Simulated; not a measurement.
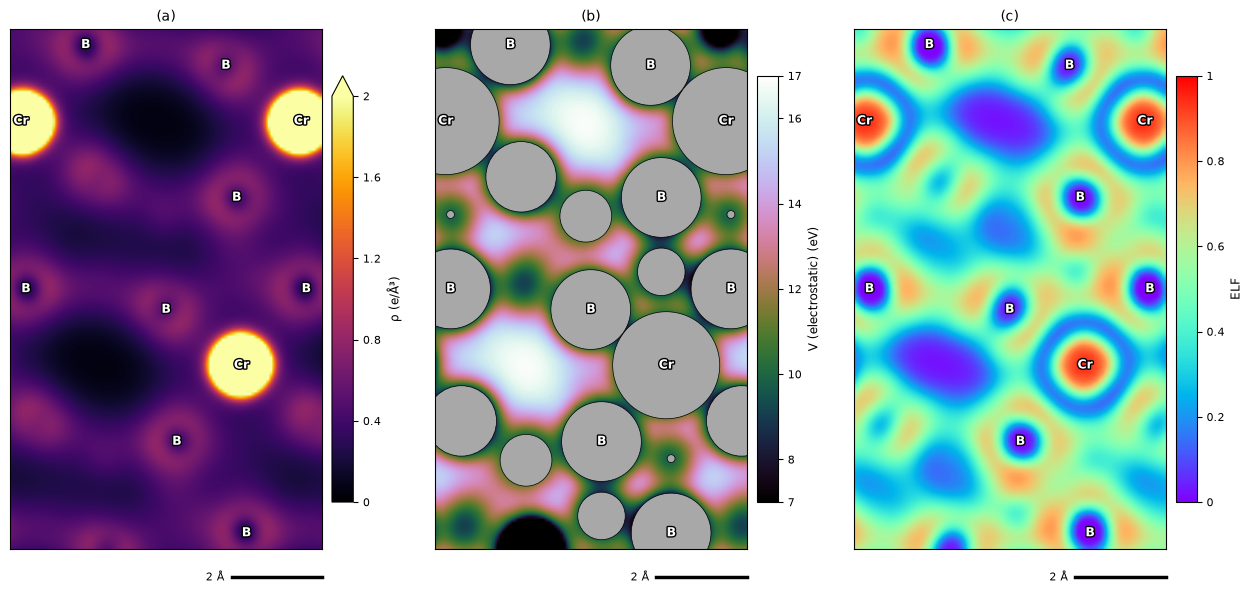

*CrB$_{4}$. (a) valence electron density; (b) electrostatic potential (local pseudopotential plus Hartree) felt by an electron; (c) ELF on the (111) plane of the conventional cell. Grey discs cover the atomic cores in the potential map.*

Space group Immm; the program warned that a starting moment wasn't kept; spin-polarised, but the moments vanished.

Level of theory: Kohn-Sham DFT of a periodic cell, revPBE, built-in PAW.

```yaml
crystal:
  lattice:
    - [2.86577, 0.00000, 0.00000]
    - [0.00000, 4.76668, 0.00000]
    - [0.00000, 0.00000, 5.50335]
  atoms:
    - { symbol: Cr, position: [0.00000, 0.00000, 0.00000] }
    - { symbol: Cr, position: [0.50000, 0.50000, 0.50000] }
    - { symbol: B, position: [0.00000, 0.19566, 0.34213] }
    - { symbol: B, position: [0.50000, 0.69566, 0.84213] }
    - { symbol: B, position: [0.50000, 0.30434, 0.15787] }
    - { symbol: B, position: [0.00000, 0.80434, 0.65787] }
    - { symbol: B, position: [0.00000, 0.19566, 0.65787] }
    - { symbol: B, position: [0.50000, 0.69566, 0.15787] }
    - { symbol: B, position: [0.00000, 0.80434, 0.34213] }
    - { symbol: B, position: [0.50000, 0.30434, 0.84213] }
```

**What do the fields say about this system?**

The section cuts through Cr and B sites.
Atoms just off the plane (B, 0.4 Å away) can leave unmarked features too.
Cr–B (2.10 Å): ρ at the midpoint is about 0.55 e/Å³; the ELF peaks at about 0.65 in the valence shell of B, 0.7 Å from its nucleus, and is about 0.25 at the midpoint.
Cr–B (2.22 Å): ρ at the midpoint is about 0.47 e/Å³; the ELF peaks at about 0.65 in the valence shell of B, 0.8 Å from its nucleus, and is about 0.30 at the midpoint.
Between the atoms the lowest density in this plane is 0.06 e/Å³.
The features right at Cr lie inside the PAW spheres, where the map follows smoothed inner orbitals and isn't to be read closely.
Outside the cores the potential energy rises away from the atoms and is highest about 1.8 Å from the nearest atoms; its zero is arbitrary.

**Does the calculation make it a metal, or give it a gap?**

It is gapless in this calculation (a metal or semimetal).

Timing: the revPBE cell relaxation behind this (5 atoms in its input) took 40 s of wall time on 2 threads of Arm Neoverse V1, with a peak memory of 0.38 GiB. The command was `dft run input.yaml --threads 2 --pin off --max-ram 5632MiB --backend cpu --events-out ev --progress --plain --runs-dir out`. The host was shared, so the time is rough. The program was a development build.
